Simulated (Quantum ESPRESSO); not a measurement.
# How the atoms sit in LaMg

LaMg (space group Pm3̄m, No. 221), with a = 3.967 Å. This is the relaxed structure, by PBE in Quantum ESPRESSO.

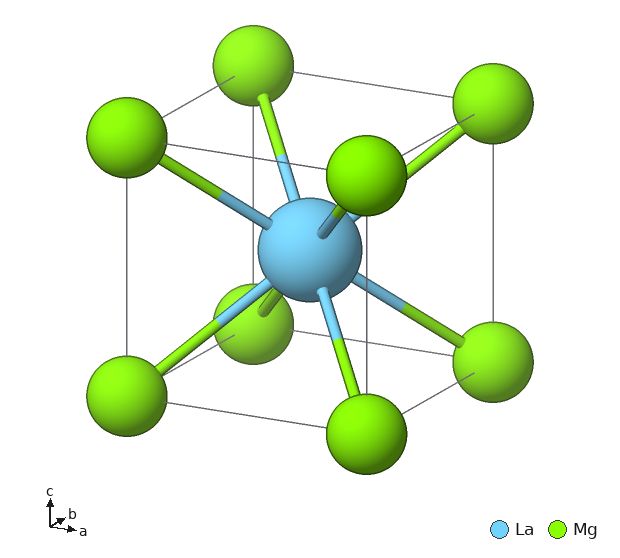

Thin lines mark the conventional cell.

Each La has eight Mg and six La neighbours, eight at 3.44 Å and six at 3.97 Å. Around each Mg lie eight La, at the corners of a regular cube, 3.44 Å away.

The conventional cell holds 1 formula unit in 62.4 Å³, which makes a density of 4.34 g/cm³.

Cost of the run (Quantum ESPRESSO's pw.x, cell relaxation, PBE, LaMg, 2 atoms, k-mesh 8×8×8, cutoff 884.4 eV): 59 s of wall time on 8 MPI ranks of Arm Neoverse V1, shared host.

[This study's Quantum ESPRESSO runs used version 7.5.]
